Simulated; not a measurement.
# CH₇OSbSi: one molecule under many settings

How do the results and run time of CH₇OSbSi respond when the settings are drawn wide?

Computed with an electronic-structure code, Gaussian basis. Level: the settings change from run to run.

## (1) The molecule

An earlier PBE0-D4 in a triple-zeta def2 set relaxation fixed the geometry. Sb takes a core potential in def2 sets; no spin-orbit term is included.

SMILES `C[O][SbH][SiH3]`, 11 atoms, charge 0, spin multiplicity 1.

Atoms are counted from 1 here; the program's logs count them from 0.

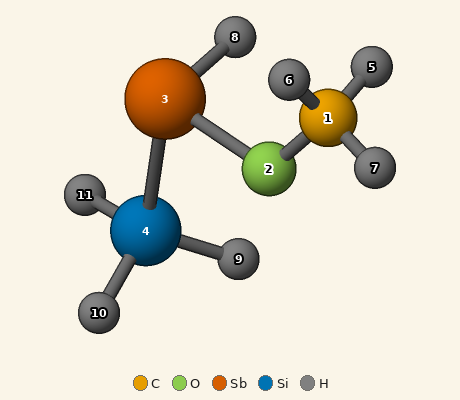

The geometry (carbon amber, oxygen green, antimony orange, silicon blue, hydrogen grey); atoms are numbered from 1 in the order of the file.

## (2) B97M-V/def2-mTZVP

Set apart from the defaults: multiplicity 3, atoms shaken by 0.08 Å.

in.yaml reads:

```yaml
crystal:
  periodic: [false, false, false]
  atoms:
    - {symbol: C, position_ang: [0.842259, 2.112278, -0.534073]}
    - {symbol: O, position_ang: [0.678937, 0.826589, 0.005844]}
    - {symbol: Sb, position_ang: [-1.091288, 0.301521, 0.616647]}
    - {symbol: Si, position_ang: [-0.248494, -2.067905, 0.729684]}
    - {symbol: H, position_ang: [0.167447, 2.203125, -1.488379]}
    - {symbol: H, position_ang: [0.377238, 2.852884, 0.137347]}
    - {symbol: H, position_ang: [1.754189, 2.214214, -0.727206]}
    - {symbol: H, position_ang: [-1.804362, 0.061372, -0.896252]}
    - {symbol: H, position_ang: [0.296787, -2.667866, -0.519555]}
    - {symbol: H, position_ang: [0.555016, -2.458164, 1.932361]}
    - {symbol: H, position_ang: [-1.519526, -3.005146, 0.796001]}
basis:
  gaussian: {orbitals: def2-mTZVP}
magnetization: {spin_polarized: true, initial_magnetization: 2}
hamiltonian: {xc: {name: B97M-V}}
output: {forces: true}
```

On the command line:

```sh
dft run in.yaml --threads 4 --pin off --events-out ev --progress --plain --max-ram 10444MiB
```

The program printed:

```text
Functional definition: B97M-V
  name "B97M-V"
  cite "Mardirossian & Head-Gordon, J. Chem. Phys. 142, 074111 (2015) doi:10.1063/1.4907719"
  cite "Becke, J. Chem. Phys. 107, 8554 (1997) doi:10.1063/1.475007"
  cite "Vydrov & Van Voorhis, J. Chem. Phys. 133, 244103 (2010) doi:10.1063/1.3521275"
  # Of w^i u^j: cxij and so on, Table III.
  parameter cx00 = 1.000
  parameter cx01 = 1.308
  parameter cx02 = 1.901
  parameter cx10 = 0.416
  parameter cx11 = 3.070
  parameter css00 = 1.000
  parameter css02 = -1.855
  parameter css10 = -5.668
  parameter css32 = -20.497
  parameter css42 = -20.364
  parameter cos00 = 1.000
  parameter cos01 = 1.573
  parameter cos03 = -6.298
  parameter cos10 = 2.535
  parameter cos32 = -6.427
  parameter b = 6.0
  parameter c = 0.01
  gx(w, u) = cx00 + cx01*u + cx02*u^2 + (cx10 + cx11*u)*w
  gss(w, u) = css00 + css02*u^2 + css10*w + (css32*w^3 + css42*w^4)*u^2
  gos(w, u) = cos00 + cos01*u + cos03*u^3 + cos10*w + cos32*w^3*u^2
  exchange = spin_sum(e_x_unif_s*gx(b97_w, b97_u_x))
  correlation = spin_sum(e_c_pw_mod_same_spin*gss(b97_w, b97_u_same))
      + integral(e_c_pw_mod_opposite_spin*gos(b97_w_opposite, b97_u_opposite)) + vv10(b, c)
1230 factors; their error is unknown
mean field evaluation 1: about -17596.5163 eV, gradient 4.6e1 eV
mean field evaluation 2: about -17458.8833 eV, gradient 1.5e2 eV
mean field evaluation 4: about -17603.6930 eV, gradient 2.7e1 eV
mean field evaluation 8: about -17607.0057 eV, gradient 1.9e-1 eV
mean field evaluation 16: about -17606.9728 eV, gradient 3.4e-3 eV
mean field evaluation 32: about -17606.4672 eV, gradient 4.5e0 eV
mean field -17606.97276573 eV, -647.0443147060 hartree, gradient 2.2e-5 eV, S^2 2.005212; 3 other end points of the search recorded, 0 dependent functions left out
the calculation of the forces begins
reference -17606.97284243 eV, -647.0443175244 hartree; 30, 28 occupied and 92, 94 virtual orbitals, 1230 factors
Total energy: -17606.97284243 eV, -647.0443175244 hartree
Atom 0 at     0.842259     2.112278    -0.534073 Å, force    -9.088597    -0.764744    -0.281738 eV/Å
Atom 1 at     0.678937     0.826589     0.005844 Å, force     2.244778     0.494807    -0.185552 eV/Å
Atom 2 at    -1.091288     0.301521     0.616647 Å, force    -2.824861    -0.754356     1.087938 eV/Å
Atom 3 at    -0.248494    -2.067905     0.729684 Å, force    -0.709840    -2.104787     0.353968 eV/Å
Atom 4 at     0.167447     2.203125    -1.488379 Å, force     1.348683    -0.027295     1.231241 eV/Å
Atom 5 at     0.377238     2.852884     0.137347 Å, force     0.759198    -0.029632    -0.127726 eV/Å
Atom 6 at     1.754189     2.214214    -0.727206 Å, force     7.468361     1.424329    -1.575703 eV/Å
Atom 7 at    -1.804362     0.061372    -0.896252 Å, force    -0.428740     0.468137    -0.396620 eV/Å
Atom 8 at     0.296787    -2.667866    -0.519555 Å, force     0.488184     0.228523    -0.218907 eV/Å
Atom 9 at     0.555016    -2.458164     1.932361 Å, force     0.060919     0.141890    -0.081953 eV/Å
Atom 10 at    -1.519526    -3.005146     0.796001 Å, force     0.681915     0.923129     0.195053 eV/Å
Dipole moment:     0.048606     0.526763    -0.049493 e Å
```

Wall time 15 s (4 threads of Arm Neoverse V1, shared host); peak memory 0.44 GiB.

Largest force 9.125 eV/Å, dipole 2.55 D, ⟨S²⟩ 2.005.

## (3) B2PLYP/x2c-TZVPPall

This run has unrestricted orbitals, atoms shaken by 0.08 Å, a point charge of -1.00 e beside it, the search for lower states set to light.

in.yaml reads:

```yaml
crystal:
  periodic: [false, false, false]
  atoms:
    - {symbol: C, position_ang: [0.874801, 2.208932, -0.563053]}
    - {symbol: O, position_ang: [0.770377, 0.814554, 0.165622]}
    - {symbol: Sb, position_ang: [-0.969762, 0.156305, 0.651108]}
    - {symbol: Si, position_ang: [-0.261143, -2.298592, 0.677350]}
    - {symbol: H, position_ang: [0.299674, 2.172822, -1.396594]}
    - {symbol: H, position_ang: [0.346302, 2.904055, 0.106005]}
    - {symbol: H, position_ang: [1.951854, 2.184030, -0.770860]}
    - {symbol: H, position_ang: [-1.849010, -0.156495, -0.709505]}
    - {symbol: H, position_ang: [0.389794, -2.695368, -0.568441]}
    - {symbol: H, position_ang: [0.636649, -2.499047, 2.006942]}
    - {symbol: H, position_ang: [-1.497536, -3.105400, 0.839232]}
basis:
  gaussian: {orbitals: x2c-TZVPPall, point_charges: [{charge: -1.00, position_ang: [5.801, 0.073, 0.437]}]}
magnetization: {spin_polarized: true, initial_magnetization: 0}
hamiltonian: {xc: {name: B2PLYP}}
scf: {lower_state_search: light}
output: {forces: true}
```

The command is unchanged.

The program printed:

```text
Functional definition: B2PLYP
  name "B2PLYP"
  cite "Grimme, J. Chem. Phys. 124, 034108 (2006) doi:10.1063/1.2148954"
  cite "Becke, Phys. Rev. A 38, 3098 (1988) doi:10.1103/PhysRevA.38.3098"
  cite "Lee, Yang & Parr, Phys. Rev. B 37, 785 (1988) doi:10.1103/PhysRevB.37.785"
  parameter a = 0.53
  parameter c = 0.27
  exchange = (1 - a)*b88_x + a*exact_x
  correlation = (1 - c)*lyp_c + c*(mp2_os + mp2_ss)
1724 factors; integrals over basis functions are off by at most 1.0e-3 eV
mean field evaluation 1: about -187414.6996 eV, gradient 3.0e1 eV
mean field evaluation 2: about -187414.7754 eV, gradient 3.0e1 eV
mean field evaluation 4: about -187418.1105 eV, gradient 6.5e0 eV
mean field evaluation 8: about -187418.2674 eV, gradient 3.3e-1 eV
mean field evaluation 16: about -187418.2679 eV, gradient 2.8e-4 eV
mean field -187418.26790320 eV, -6887.4943087778 hartree, gradient 7.3e-6 eV, S^2 0.000000; 0 other end points of the search recorded, 0 dependent functions left out
25 core orbitals not correlated: weight in the atoms' cores, before any rotation towards them, 1.000 or more for the frozen orbitals, at most 0.000 for the correlated occupied ones
reference -187418.26809504 eV, -6887.4943158280 hartree; 18, 18 occupied and 219, 219 virtual orbitals, 1724 factors
second order -30.39810638 eV of doubles, -0.00000000 eV of singles
the calculation of the forces begins
Total energy: -187426.47558376 eV, -6887.7959354753 hartree
Relativity: scalar
Atom 0 at     0.874801     2.208932    -0.563053 Å, force     0.743246    -2.875475     3.740454 eV/Å
Atom 1 at     0.770377     0.814554     0.165622 Å, force     0.902465     2.149059    -1.933673 eV/Å
Atom 2 at    -0.969762     0.156305     0.651108 Å, force    -0.860119     0.049287     2.095691 eV/Å
Atom 3 at    -0.261143    -2.298592     0.677350 Å, force     0.840105    -0.149044     1.839003 eV/Å
Atom 4 at     0.299674     2.172822    -1.396594 Å, force    -1.398891    -0.327572    -2.858689 eV/Å
Atom 5 at     0.346302     2.904055     0.106005 Å, force     1.222163     0.296780    -0.044509 eV/Å
Atom 6 at     1.951854     2.184030    -0.770860 Å, force    -0.520677     0.973825     0.359302 eV/Å
Atom 7 at    -1.849010    -0.156495    -0.709505 Å, force    -0.281466    -0.055255    -1.395335 eV/Å
Atom 8 at     0.389794    -2.695368    -0.568441 Å, force     0.267514    -0.147258    -0.110032 eV/Å
Atom 9 at     0.636649    -2.499047     2.006942 Å, force    -0.956474     0.061631    -1.691802 eV/Å
Atom 10 at    -1.497536    -3.105400     0.839232 Å, force     0.033148    -0.004783     0.023619 eV/Å
Dipole moment:     0.170483     0.296746    -0.201944 e Å
```

Wall time 43 s (4 threads of Arm Neoverse V1, shared host); peak memory 1.4 GiB.

Largest force 4.776 eV/Å, dipole 1.91 D, ⟨S²⟩ 0.000.

## (4) B2PLYP/def2-SVP

This run has atoms shaken by 0.15 Å.

in.yaml reads:

```yaml
crystal:
  periodic: [false, false, false]
  atoms:
    - {symbol: C, position_ang: [0.954220, 1.884687, -0.533936]}
    - {symbol: O, position_ang: [0.445210, 0.968256, -0.191598]}
    - {symbol: Sb, position_ang: [-0.811972, 0.243430, 0.780920]}
    - {symbol: Si, position_ang: [-0.208166, -2.203793, 0.647195]}
    - {symbol: H, position_ang: [0.344294, 2.161686, -1.365255]}
    - {symbol: H, position_ang: [0.317547, 3.025992, 0.086857]}
    - {symbol: H, position_ang: [1.895967, 2.523637, -0.972269]}
    - {symbol: H, position_ang: [-2.052649, -0.147530, -0.940372]}
    - {symbol: H, position_ang: [0.368266, -2.716412, -0.833080]}
    - {symbol: H, position_ang: [0.459482, -2.470269, 1.610613]}
    - {symbol: H, position_ang: [-1.568870, -3.074868, 0.826232]}
basis:
  gaussian: {orbitals: def2-SVP}
hamiltonian: {xc: {name: B2PLYP}}
output: {forces: true}
```

Same command.

The program printed:

```text
Functional definition: B2PLYP
  name "B2PLYP"
  cite "Grimme, J. Chem. Phys. 124, 034108 (2006) doi:10.1063/1.2148954"
  cite "Becke, Phys. Rev. A 38, 3098 (1988) doi:10.1103/PhysRevA.38.3098"
  cite "Lee, Yang & Parr, Phys. Rev. B 37, 785 (1988) doi:10.1103/PhysRevB.37.785"
  parameter a = 0.53
  parameter c = 0.27
  exchange = (1 - a)*b88_x + a*exact_x
  correlation = (1 - c)*lyp_c + c*(mp2_os + mp2_ss)
1138 factors; integrals over basis functions are off by at most 9.8e-4 eV
mean field evaluation 1: about -17575.6254 eV, gradient 4.1e1 eV
mean field evaluation 2: about -17575.7114 eV, gradient 4.1e1 eV
mean field evaluation 4: about -17579.1583 eV, gradient 4.2e0 eV
mean field evaluation 8: about -17579.2088 eV, gradient 2.7e-1 eV
mean field evaluation 16: about -17579.2091 eV, gradient 1.2e-4 eV
mean field -17579.20907826 eV, -646.0240180103 hartree, gradient 2.5e-6 eV, S^2 0.000000; 0 other end points of the search recorded, 0 dependent functions left out
11 core orbitals not correlated: weight in the atoms' cores, before any rotation towards them, 1.000 or more for the frozen orbitals, at most 0.000 for the correlated occupied ones
reference -17579.20926654 eV, -646.0240249293 hartree; 18, 18 occupied and 78, 78 virtual orbitals, 1138 factors
second order -18.77243214 eV of doubles, -0.00000000 eV of singles
the calculation of the forces begins
Total energy: -17584.27782322 eV, -646.2102909516 hartree
Atom 0 at     0.954220     1.884687    -0.533936 Å, force     5.752092    26.176382    -8.586781 eV/Å
Atom 1 at     0.445210     0.968256    -0.191598 Å, force    -0.676226   -19.314147     4.913024 eV/Å
Atom 2 at    -0.811972     0.243430     0.780920 Å, force    -8.350426    -3.299896     2.984973 eV/Å
Atom 3 at    -0.208166    -2.203793     0.647195 Å, force    -6.296444    -0.383609    -9.642855 eV/Å
Atom 4 at     0.344294     2.161686    -1.365255 Å, force    -0.271656     1.716098    -2.831359 eV/Å
Atom 5 at     0.317547     3.025992     0.086857 Å, force     1.880301    -1.807366    -0.494549 eV/Å
Atom 6 at     1.895967     2.523637    -0.972269 Å, force    -0.028739    -3.168397     2.050608 eV/Å
Atom 7 at    -2.052649    -0.147530    -0.940372 Å, force     1.248386     0.481546     1.951267 eV/Å
Atom 8 at     0.368266    -2.716412    -0.833080 Å, force    -0.528885     0.780279     2.123999 eV/Å
Atom 9 at     0.459482    -2.470269     1.610613 Å, force     5.896811    -2.357479     7.705988 eV/Å
Atom 10 at    -1.568870    -3.074868     0.826232 Å, force     1.374786     1.176589    -0.174315 eV/Å
Dipole moment:     0.163796    -0.266796     0.291804 e Å
```

Wall time 4.7 s (4 threads of Arm Neoverse V1, shared host); peak memory 0.28 GiB.

Largest force 28.143 eV/Å, dipole 2.06 D.

[end of part 1 of 2]
